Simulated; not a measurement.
## WSe2 (layered bulk) (P6_3/mmc): a band-gap study from PBEsol to G0W0 at the band limit

Wanted: the gap of WSe2 (layered bulk) (P6_3/mmc) by functionals, hybrids and G0W0, carried to the basis limit, with what remains uncertain.

Program: an electronic-structure code. Level of theory: density functionals, hybrids, G0W0, plane waves, PAW. Results are calculated unless marked as measured.

**The experiments to reproduce.**

- Gap 1.65 eV: direct gap (A transition); photoreflectance; 295 K; bulk crystal (commercial Bridgman-grown bulk crystal) (“Photoacoustic and modulated reflectance studies of indirect and direct band gap in van der Waals crystals”, 2017, pmc:5684221).

- Gap 1.3 eV: indirect gap, valence band maximum at Gamma to conduction band minimum at Q (between Gamma and K); time-resolved ARPES, 1.59 eV pump and 30 eV probe; bulk crystal (“Time-resolved XUV ARPES with tunable 24–33 eV laser pulses at 30 meV resolution”, 2019, pmc:6684652).

- Gap 1.614 eV: optical gap from dominant PL peak (768 nm); photoluminescence, 532 nm excitation; 300 K; film (about 10 nm thick film by selenisation of sputtered W on SiO2/Si) (“Growth of Large Area WSe2 and Observation of Photogenerated Inversion Layer in DMOS Configuration”, 2024, arxiv:2410.19127).

Most raw output is cut from this account.

**1. The starting structure**

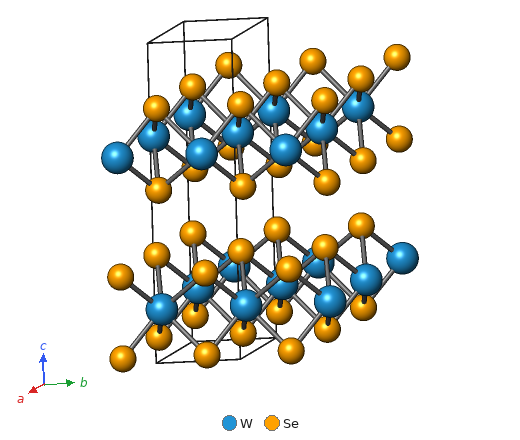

The cell as given, slightly off an axis (tungsten blue, selenium orange). 3×3×1 cells are drawn.

The start is a generated structure, not a measured one. Spin-orbit coupling is left out unless a step names it.

**2. Relaxing the structure**

A relaxation at this level of theory: leftover forces would pass straight into the levels.

This step: DFT, PBEsol-D3(BJ), plane waves, PAW; PAW set soft_1.

Contents of input.yaml:

```yaml
crystal:
  lattice:
    - [3.32, 0.0, 0.0]
    - [-1.66, 2.8752043406, 0.0]
    - [0.0, 0.0, 13.0799999995]
  atoms:
    - { symbol: W, position: [0.3333333333, 0.6666666667, 0.25] }
    - { symbol: Se, position: [0.6666666667, 0.3333333333, 0.377675841] }
    - { symbol: Se, position: [0.6666666667, 0.3333333333, 0.122324159] }
    - { symbol: W, position: [0.6666666667, 0.3333333333, 0.75] }
    - { symbol: Se, position: [0.3333333333, 0.6666666667, 0.877675841] }
    - { symbol: Se, position: [0.3333333333, 0.6666666667, 0.622324159] }
kpoints:
  mp_grid: { grid: [9, 9, 2] }
hamiltonian:
  xc: pbesol
  dispersion: d3bj
  pseudopotentials: { kind: paw, paw: { folder: soft_1 }, xc_functional: pbe }
scf:
  occupations: { method: fermi_dirac, width: 0.02 }
relax:
  f_tol: 0.01
  max_steps: 100
  cell: {}
```

Command:

```
dft run input.yaml --threads 3 --pin off --max-ram 92160MiB --backend cuda --events-out ev --progress --plain --runs-dir out --devices 1 --max-vram 13GiB
```

It took 16 s on 1 × NVIDIA H100 80GB HBM3 (shared by 6 runs) with 3 threads of AMD EPYC 7R13 (Zen 3), shared host; peak memory 0.98 GiB.

Step by step:

| step | energy less that of the first step (eV) | largest force component (eV/Å) | pressure (GPa) | volume (Å³) |
| --- | --- | --- | --- | --- |
| 1 | 0.0000 | 0.2343 | -6.70 | 124.86 |
| 2 | -0.1320 | 0.2403 | 4.67 | 110.04 |
| 3 | -0.2273 | 0.2021 | -0.25 | 110.60 |
| 4 | -0.2373 | 0.0017 | -0.84 | 113.79 |
| 5 | -0.2400 | 0.1389 | 0.75 | 111.93 |
| 6 | -0.2423 | 0.0001 | 0.00 | 112.21 |
| 7* | -0.2397 | 0.0006 | -0.01 | 112.21 |

Relaxation steps marked * repeat the geometry before them on a plane-wave basis chosen anew for their cell, so energy and pressure can jump there.

Forces are held to the 24 operations that the run works with; a distortion that breaks them can't arise in this run.

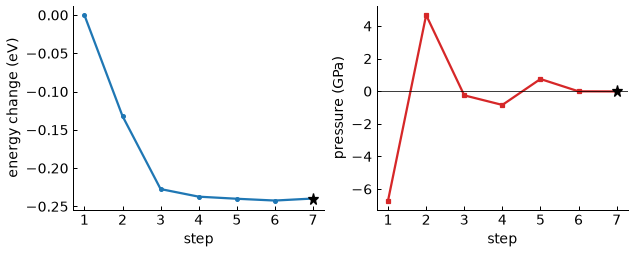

Energy and pressure along the relaxation. Stars mark steps on a basis chosen anew.

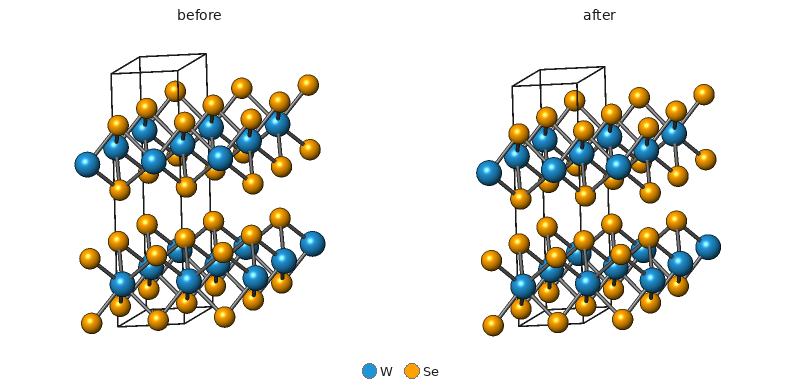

Before and after, at one scale.

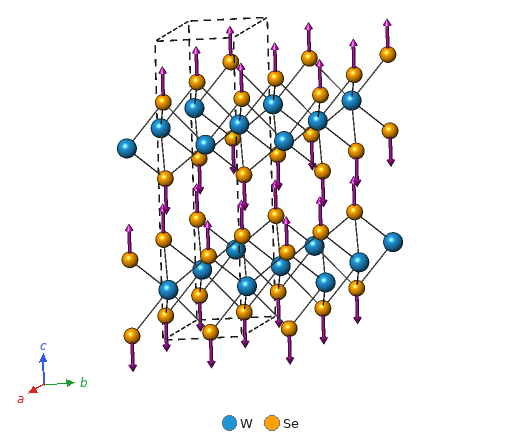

Displacements in the relaxation, exaggerated, measured against the changing cell; the longest in the cell stands for 0.10 Å. 3×3×1 cells are drawn.

```csv
"conventional cell, symmetrised",before,after,change
a (Å),3.320,3.231,-2.7 %
b (Å),3.320,3.231,-2.7 %
c (Å),13.080,12.414,-5.1 %
volume (Å³/atom),20.81,18.70,-10.1 %
```

The atoms that moved most (Å, as changes of fractional coordinates times the final cell):

```
atom     dx     dy      dz  length
 Se6  0.000  0.000  -0.096   0.096
 Se5  0.000  0.000   0.096   0.096
 Se3  0.000  0.000  -0.096   0.096
 Se2  0.000  0.000   0.096   0.096
```

The relaxed structure:

```xyz
6
Lattice="3.2307 0.0000 0.0000 -1.6153 2.7978 0.0000 0.0000 0.0000 12.4137" Properties=species:S:1:pos:R:3 pbc="T T T"
W     0.0000    1.8652    3.1034
Se    1.6153    0.9326    4.7844
Se    1.6153    0.9326    1.4224
W     1.6153    0.9326    9.3102
Se    0.0000    1.8652   10.9912
Se    0.0000    1.8652    7.6293
```

**3. PBEsol bands**

Levels along a band path, at the cheap level, show where the edges lie and whether the meshes to come will hold them.

This step: DFT, PBEsol, plane waves, PAW; PAW set soft_1.

Contents of input.yaml:

```yaml
crystal:
  lattice:
    - [3.2306754271, 0.0, 0.0]
    - [-1.6153377135, 2.7978469912, 0.0]
    - [0.0, 0.0, 12.4136638]
  atoms:
    - { symbol: W, position: [0.3333333333, 0.6666666667, 0.25] }
    - { symbol: Se, position: [0.6666666667, 0.3333333333, 0.3854146476] }
    - { symbol: Se, position: [0.6666666667, 0.3333333333, 0.1145853524] }
    - { symbol: W, position: [0.6666666667, 0.3333333333, 0.75] }
    - { symbol: Se, position: [0.3333333333, 0.6666666667, 0.8854146476] }
    - { symbol: Se, position: [0.3333333333, 0.6666666667, 0.6145853524] }
kpoints:
  mp_grid: { grid: [12, 12, 2] }
  band_path:
    path:
      - [[0.0, 0.0, 0.0], [0.5, 0.0, 0.0], [0.33333333, 0.33333333, 0.0], [0.0, 0.0, 0.0], [0.0, 0.0, 0.5], [0.5, 0.0, 0.5], [0.33333333, 0.33333333, 0.5], [0.0, 0.0, 0.5]]
      - [[0.5, 0.0, 0.5], [0.5, 0.0, 0.0]]
      - [[0.33333333, 0.33333333, 0.5], [0.33333333, 0.33333333, 0.0]]
    npoints: 10
hamiltonian:
  xc: pbesol
  pseudopotentials: { kind: paw, paw: { folder: soft_1 }, xc_functional: pbe }
scf:
  occupations: { method: fermi_dirac, width: 0.02 }
  n_extra_bands: 6
output:
  eigenvalues: true
  forces: true
  stress: true
  write_density: true
  write_potential: true
  elf: true
  volumetric_format: npy
```

Elapsed: 11 s, on 1 × NVIDIA H100 80GB HBM3 (shared by 6 runs) with 3 threads; peak memory 1 GiB; 6.6 s of CPU time.

Numbers from this step:

```
pressure             : 4.180 GPa
filled bands         : 46
gap                  : 0.7057 eV
valence top at       : Γ
conduction bottom at : k = (0.167, 0.167, 0.000)
least direct gap     : 1.653 eV
```

The gap is indirect, with the least direct gap 0.95 eV higher. The pressure of 4 GPa says that this functional would expand the cell; it is kept.

Electronic bands along the path, in eV, zero at the top of the highest nominally filled band:

```csv
point,band 43,band 44,band 45,band 46,band 47,band 48,band 49,band 50
Γ,-1.48,-1.47,-0.78,0.00,2.66,2.66,2.68,2.68
M,-1.68,-1.46,-1.44,-1.00,2.19,2.24,2.30,2.80
K,-2.61,-2.61,-0.67,-0.25,1.40,1.43,1.43,2.99
Γ,-1.48,-1.47,-0.78,0.00,2.66,2.66,2.68,2.68
A,-1.53,-1.53,-0.19,-0.19,2.65,2.65,2.65,2.65
L,-1.53,-1.53,-1.23,-1.23,2.26,2.26,2.55,2.55
H,-2.98,-2.98,-0.50,-0.50,1.43,1.43,2.18,2.18
A,-1.53,-1.53,-0.19,-0.19,2.65,2.65,2.65,2.65
jump to L,-1.53,-1.53,-1.23,-1.23,2.26,2.26,2.55,2.55
M,-1.68,-1.46,-1.44,-1.00,2.19,2.24,2.30,2.80
jump to H,-2.98,-2.98,-0.50,-0.50,1.43,1.43,2.18,2.18
K,-2.61,-2.61,-0.67,-0.25,1.40,1.43,1.43,2.99
```

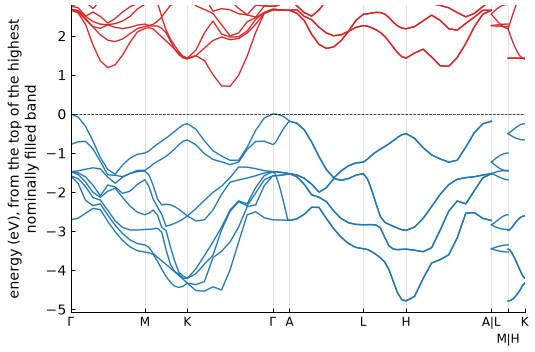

Electronic bands along the path; lines of filled and empty bands in two colours.

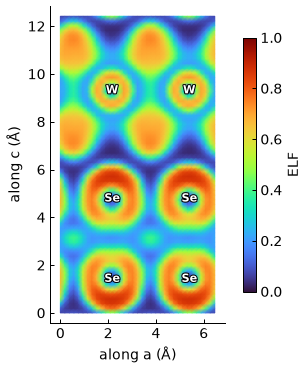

ELF in the ac plane at fractional y = 0.333, with atoms of Se and W within 0.2 Å of it. It is the smooth field of the valence electrons, not physical close to the nuclei.

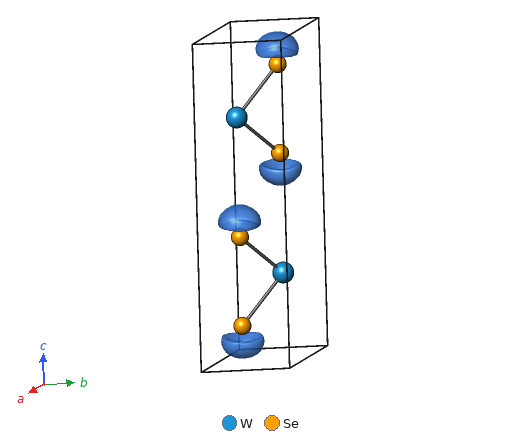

Surface of ELF = 0.8.

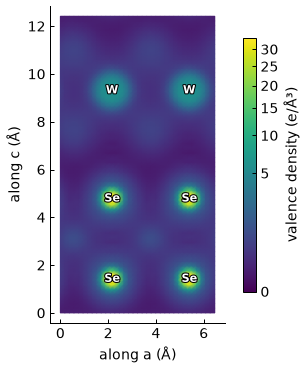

Valence density in the ac plane at fractional y = 0.333, with atoms of Se and W within 0.2 Å of it. It is the smooth field of the valence electrons, not physical close to the nuclei. The colour scale is stretched toward low values.

**4. PBEsol+SOC**

Spin-orbit coupling can split or shift the edges; a non-collinear run measures by how much.

This step: DFT, PBEsol with spin-orbit coupling, plane waves, PAW; PAW set soft_1.

Contents of input.yaml:

```yaml
crystal:
  lattice:
    - [3.2306754271, 0.0, 0.0]
    - [-1.6153377135, 2.7978469912, 0.0]
    - [0.0, 0.0, 12.4136638]
  atoms:
    - { symbol: W, position: [0.3333333333, 0.6666666667, 0.25] }
    - { symbol: Se, position: [0.6666666667, 0.3333333333, 0.3854146476] }
    - { symbol: Se, position: [0.6666666667, 0.3333333333, 0.1145853524] }
    - { symbol: W, position: [0.6666666667, 0.3333333333, 0.75] }
    - { symbol: Se, position: [0.3333333333, 0.6666666667, 0.8854146476] }
    - { symbol: Se, position: [0.3333333333, 0.6666666667, 0.6145853524] }
kpoints:
  mp_grid: { grid: [12, 12, 2] }
  band_path:
    path:
      - [0.0, 0.0, 0.0]
      - [0.5, 0.0, 0.0]
      - [0.33333333, 0.33333333, 0.0]
      - [0.0, 0.0, 0.5]
      - [0.5, 0.0, 0.5]
      - [0.33333333, 0.33333333, 0.5]
      - [0.1666666667, 0.1666666667, 0.0]
    npoints: 1
hamiltonian:
  xc: pbesol
  pseudopotentials: { kind: paw_fr, paw: { folder: soft_1 }, xc_functional: pbe }
scf:
  occupations: { method: fermi_dirac, width: 0.02 }
  n_extra_bands: 12
magnetization:
  noncollinear: true
  spin_orbit: true
output:
  eigenvalues: true
  forces: true
  stress: true
```

The job ended after 17 s (1 × NVIDIA H100 80GB HBM3 (shared by 6 runs) with 3 threads; peak memory 1.1 GiB; 27 s of CPU time).

Numbers from this step:

```
pressure             : 4.190 GPa
gap                  : 0.6405 eV
valence top at       : Γ
conduction bottom at : k = (0.167, 0.167, 0.000)
least direct gap     : 1.356 eV
```

The gap stands −0.07 eV against PBEsol.

**5. HSE06**

The screened hybrid is the usual rung above semilocal functionals: a quarter of exact exchange, cut off beyond a few ångström.

This step: DFT, HSE06, plane waves, PAW; PAW set soft_1.

input.yaml, as its differences from that of step 4:

```diff
@@ -13,3 +13,3 @@
 kpoints:
-  mp_grid: { grid: [12, 12, 2] }
+  mp_grid: { grid: [6, 6, 2] }
   band_path:
@@ -25,13 +25,8 @@
 hamiltonian:
-  xc: pbesol
-  pseudopotentials: { kind: paw_fr, paw: { folder: soft_1 }, xc_functional: pbe }
+  xc: hse06
+  pseudopotentials: { kind: paw, paw: { folder: soft_1 } }
 scf:
-  occupations: { method: fermi_dirac, width: 0.02 }
-  n_extra_bands: 12
-magnetization:
-  noncollinear: true
-  spin_orbit: true
+  occupations: { method: fixed }
+  n_extra_bands: 6
 output:
   eigenvalues: true
-  forces: true
-  stress: true
```

Elapsed: 34 s, on 1 × NVIDIA H100 80GB HBM3 (shared by 6 runs) with 3 threads; peak memory 1.5 GiB; 59 s of CPU time.

Numbers from this step:

```
gap                  : 1.172 eV
valence top at       : Γ
conduction bottom at : k = (0.167, 0.167, 0.000)
least direct gap     : 2.167 eV
```

The gap stands +0.47 eV against PBEsol.

**6. G0W0, 9×9×2 mesh, 118 empty bands, screening to 60 eV, PAW set soft_1 files**

Now the one-shot GW correction: screening in the RPA, then the self-energy of the levels asked for. This step takes PAW set soft_1 files.

This step: G0W0 on PBEsol, plane waves, PAW; PAW set soft_1.

Contents of input.yaml:

```yaml
crystal:
  lattice:
    - [3.2306754271, 0.0, 0.0]
    - [-1.6153377135, 2.7978469912, 0.0]
    - [0.0, 0.0, 12.4136638]
  atoms:
    - { symbol: W, position: [0.3333333333, 0.6666666667, 0.25] }
    - { symbol: Se, position: [0.6666666667, 0.3333333333, 0.3854146476] }
    - { symbol: Se, position: [0.6666666667, 0.3333333333, 0.1145853524] }
    - { symbol: W, position: [0.6666666667, 0.3333333333, 0.75] }
    - { symbol: Se, position: [0.3333333333, 0.6666666667, 0.8854146476] }
    - { symbol: Se, position: [0.3333333333, 0.6666666667, 0.6145853524] }
kpoints:
  mp_grid: { grid: [9, 9, 2] }
hamiltonian:
  xc: pbesol
  pseudopotentials: { kind: paw, paw: { folder: soft_1 }, xc_functional: pbe }
scf:
  occupations: { method: fixed }
gw:
  n_empty_bands: 118
  ecut_chi: 60
  qp_bands: [v2, c2]
  qp_kpoints: band_edges
  screening: { model: contour_deformation }
```

Elapsed: 53 s, on 1 × NVIDIA H100 80GB HBM3 (shared by 6 runs) with 3 threads; peak memory 1.3 GiB.

Numbers from this step:

```yaml
bands_summed: 164
rpa_eps_infinity_on_this_mesh_eigenvalues: 9.853, 15.94, 15.94
plane_waves_in_the_screening_matrix: 111
g0w0_gap_on_the_mesh: 1.035 eV
k_of_the_valence_top: 0, 0, 0
k_of_the_conduction_bottom: 0.1111, 0.2222, 0
starting_gap_on_the_mesh: 0.8254 eV
least_direct_g0w0_gap_on_the_computed_points: 1.876 eV
```

The gap on the mesh goes from 0.83 eV to 1.04 eV, a correction of +0.21 eV. Between the two edge states, bare exchange in place of the xc potential would open the gap by 4.23 eV, and correlation takes back 4.02 eV. The start differs from the 0.71 eV found before because this mesh misses an edge.

**7. G0W0, 9×9×2 mesh, 468 empty bands, screening to 150 eV, PAW set soft_1 files**

Bands and screening cutoff are moved together, since each hides the error of the other.

input.yaml, as its differences from that of step 6:

```diff
@@ -20,4 +20,4 @@
 gw:
-  n_empty_bands: 118
-  ecut_chi: 60
+  n_empty_bands: 468
+  ecut_chi: 150.0
   qp_bands: [v2, c2]
```

Wall time 2.2 min (1 × NVIDIA H100 80GB HBM3 (shared by 6 runs) with 3 threads); peak memory 2.5 GiB.

Numbers from this step:

| Quantity | Value |
| --- | --- |
| bands summed | 514 |
| RPA ε∞ on this mesh (eigenvalues) | 9.734, 15.43, 15.43 |
| plane waves in the screening matrix | 463 |
| q-points in the mesh | 162 |
| G0W0 gap on the mesh | 1.134 eV |
| k of the valence top | 0, 0, 0 |
| k of the conduction bottom | 0.1111, 0.2222, 0 |
| starting gap on the mesh | 0.8254 eV |
| Z at the valence top | 0.7625 |
| Z at the conduction bottom | 0.7711 |
| least direct G0W0 gap on the computed points | 1.994 eV |

Against the run with 9×9×2 mesh, 118 empty bands, screening to 60 eV, PAW set soft_1 files, the gap moves by +0.10 eV.

Limits: finite bands, cutoff and mesh; no spin-orbit coupling. v1 is the top filled band, c1 the lowest empty one. The levels before and after the correction (eV, zero at the valence-band top of each column):

```
           conduction bottom  valence top
Kohn-Sham               0.83         0.00
     G0W0               1.13         0.00
```

```
                        level  occupation  energy (eV)
Kohn-Sham                Γ v2           2       -0.783
Kohn-Sham                Γ v1           2        0.000
Kohn-Sham             Γ c1-c2           0        2.662
Kohn-Sham  (0.111 0.222 0) v2           2       -1.327
Kohn-Sham  (0.111 0.222 0) v1           2       -1.245
Kohn-Sham  (0.111 0.222 0) c1           0        0.825
Kohn-Sham  (0.111 0.222 0) c2           0        1.906
     G0W0                Γ v2           2       -1.124
     G0W0                Γ v1           2        0.000
     G0W0             Γ c1-c2           0        3.008
     G0W0  (0.111 0.222 0) v2           2       -1.378
     G0W0  (0.111 0.222 0) v1           2       -1.337
     G0W0  (0.111 0.222 0) c1           0        1.134
     G0W0  (0.111 0.222 0) c2           0        2.263
```

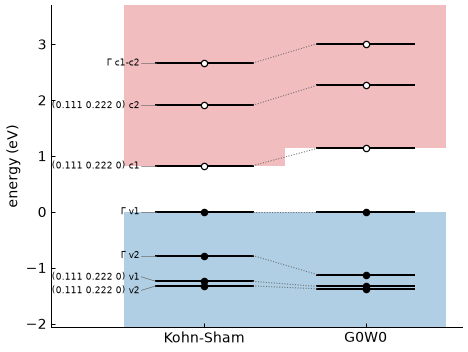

Levels before and after the correction. Shaded: valence and conduction bands. Filled marks are occupied levels, open marks empty ones.

The parts of the quasiparticle energy at the two band edges (eV; QP = start + Σx + Σc − Vxc):

```
      run               edge  start      Σx     Σc     Vxc     Z     QP
164 bands        valence top  13.98  -19.48   0.78  -19.10  0.77  14.39
164 bands  conduction bottom  14.81  -13.55  -3.24  -17.41  0.78  15.43
514 bands        valence top  13.98  -19.48   0.25  -19.10  0.76  13.86
514 bands  conduction bottom  14.81  -13.55  -3.67  -17.41  0.77  14.99
```

**8. The ladder**

Times are wall times on 1 × NVIDIA H100 80GB HBM3 (shared by 6 runs) with 3 threads of AMD EPYC 7R13 (Zen 3), shared host, good to a factor of about two. G0W0 rows are gaps on the mesh, lowered by the amount that the mesh misses the start's edges, a rough step that assumes the same correction there.

```csv
level,gap (eV),least direct gap (eV),time
PBEsol,0.71,1.65,11 s
PBEsol+SOC,0.64,1.36,17 s
HSE06,1.17,2.17,34 s
G0W0@PBEsol (118 empty bands),0.92,-,53 s
G0W0@PBEsol (468 empty bands),1.01,-,2.2 min
```

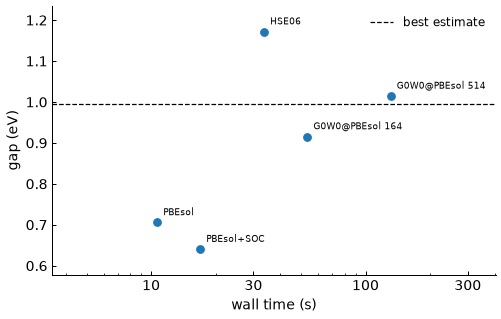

Result against wall time.

**9. Adding up the best estimate**

| term | eV | running total (eV) |
| --- | --- | --- |
| G0W0 on the mesh, top rung | 1.134 | 1.134 |
| to the limit, by a line in one over the bands through the two top rungs | +0.046 | 1.181 |
| band edges off the mesh | −0.120 | 1.061 |
| spin-orbit change, from PBEsol | −0.065 | 0.996 |

**10. Results**

- PBEsol gap: 0.71 eV, indirect
- HSE06: 1.17 eV
- G0W0, top rung on the mesh: 1.13 eV
- best estimate, G0W0@PBEsol with spin-orbit change: 1.00 eV
- GW settings of the top rung: 9×9×2 mesh, 468 empty bands, screening to 150 eV, PAW set soft_1 files
- known limits: one-shot GW, static lattice; one k mesh, untested

In words: The best estimate for G0W0@PBEsol is 1.00 eV, indirect by PBEsol+SOC, against 0.64 eV at the start (both with spin-orbit coupling). The limit rests on the two highest rungs, unchecked by another pair. The term for edges off the mesh assumes that the correction there equals that on the mesh, which is rough. Among the functionals HSE06 comes nearest: +0.11 eV from the estimate without its spin-orbit term (1.06 eV). All runs took 4.4 min, 71 % of it in G0W0. Against experiment, by the best estimate: the direct gap of 1.75 eV lies +0.10 eV from the measured 1.65 eV (direct, 295 K, 2017); the gap of 1.00 eV lies −0.30 eV from the measured 1.3 eV (indirect, 2019); the direct gap of 1.75 eV lies +0.14 eV from the measured 1.614 eV (exciton, 300 K, 2024). An exciton line or allowed optical edge lies below the quasiparticle gap by the binding energy; a forbidden edge can push the onset above it. The calculation has static nuclei and no excitons; a measured gap holds zero-point and thermal motion, which mostly lowers it.

[Paths, hosts, dates, memory and timing lines, banners, echoed tables and standing remarks are left out of the program output.]

[Logs are printed without paths, hosts, clocks, repeated set-up lines and the standing remarks that a program may print on its own settings, such as how far it seeks lower states.]

[Runs of the session that timed out or met a known fault of the program may be left out.]

[Cells called generated may have been cut or substituted from an entry of the Crystallography Open Database or the Materials Project.]

[Hosts, paths, dates, database ids (printed as entryN), source tags and the programs' standing remarks are cut or masked in the printed files.]

[A measured exciton line marks the direct gap, and lies below it by the binding energy; an indirect gap isn't to be set against it.]
